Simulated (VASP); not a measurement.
# Bands of PbF₂ along high-symmetry lines, by element

Fluorocronite (PbF₂) (space group Fm3̄m, No. 225), a = 5.813 Å. An LDA calculation by VASP (a plane-wave cutoff of 460 eV and 6 × 6 × 6 k-points). The size of the dots shows how much of each state lies on each element, as shares of the weight projected on atoms.

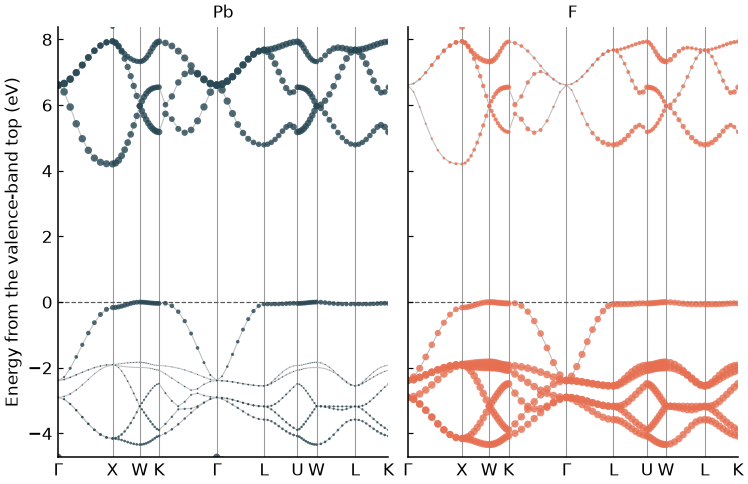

At the valence-band top, at W, 60 % of the weight lies on F and 40 % on Pb. At the conduction-band bottom, at X, 84 % of the weight lies on Pb and 16 % on F. Along this path the valence-band top lies at W and the conduction-band bottom at X. That makes an indirect gap of 4.21 eV. Vertical transitions start at 4.37 eV, at X. LDA as a rule gives too small a gap, so the measured one is probably larger. The run leaves out spin–orbit coupling, which for Pb splits and shifts bands noticeably.

Cost of the run (VASP, SCF and bands, LDA, PbF2, 3 atoms, k-mesh 6×6×6, cutoff 460 eV): 19 s of wall time on 4 MPI ranks of AMD EPYC 7R43 (Zen 3), shared host.
